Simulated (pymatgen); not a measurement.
# Ti₃Zn₂O₈: X-ray and neutron lines compared

Ti₃Zn₂O₈ (space group R3̄m, No. 166), a = 6.013 Å and c = 14.385 Å (computed by DFT). Both patterns were computed from this one structure by kinematic theory, for Cu Kα radiation (1.5418 Å) and neutrons of 1.494 Å (nuclear scattering alone). The axis d doesn’t depend on the wavelength, so lines of the same planes stand at the same place.

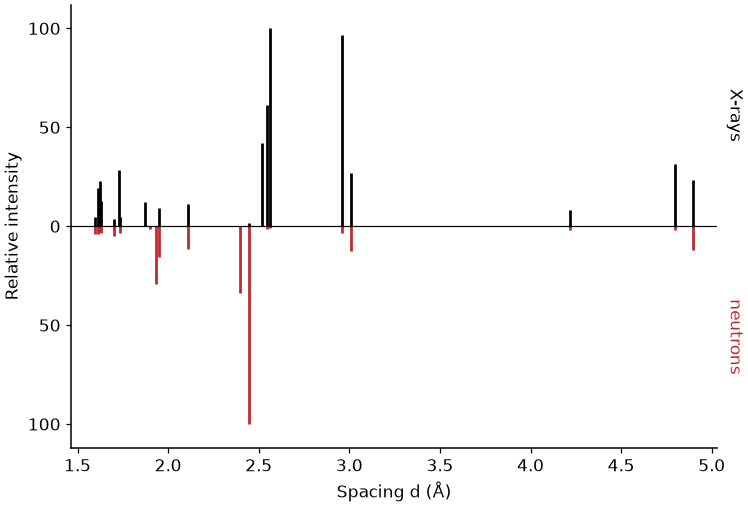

In the range that both cover, (021) (d = 2.562 Å) is the strongest line with X-rays and (202) (d = 2.448 Å) with neutrons. (202) goes from 2 % with X-rays to 100 % with neutrons. (021) goes from 100 % with X-rays to 1 % with neutrons. X-rays scatter from electrons, so Zn with 30 of them outweighs O with 8, and the atoms' scattering falls off towards small d. Neutrons scatter from nuclei, without such a fall-off, and with scattering lengths that have nothing to do with the number of electrons: 5.7 fm for Zn, −3.4 fm for Ti and 5.8 fm for O. The negative sign of Ti means a phase opposite to that of the other nuclei. The X-ray pattern was computed with B factors of 1.3 to 2.1 Å², the neutron pattern with B factors of 0.9 to 1.3 Å². Both patterns are scaled to their strongest line in the range shown; lines under about 1 % are missing. The run says nothing on whether this crystal structure is the stable one.

Wall times of the underlying runs (pymatgen, Ti3Zn2O8), all on 1 thread of AMD EPYC 7R43 (Zen 3), shared host:

| run | wall time |
| --- | --- |
| X-ray powder pattern | 4.4 s |
| neutron powder pattern | 2.3 s |
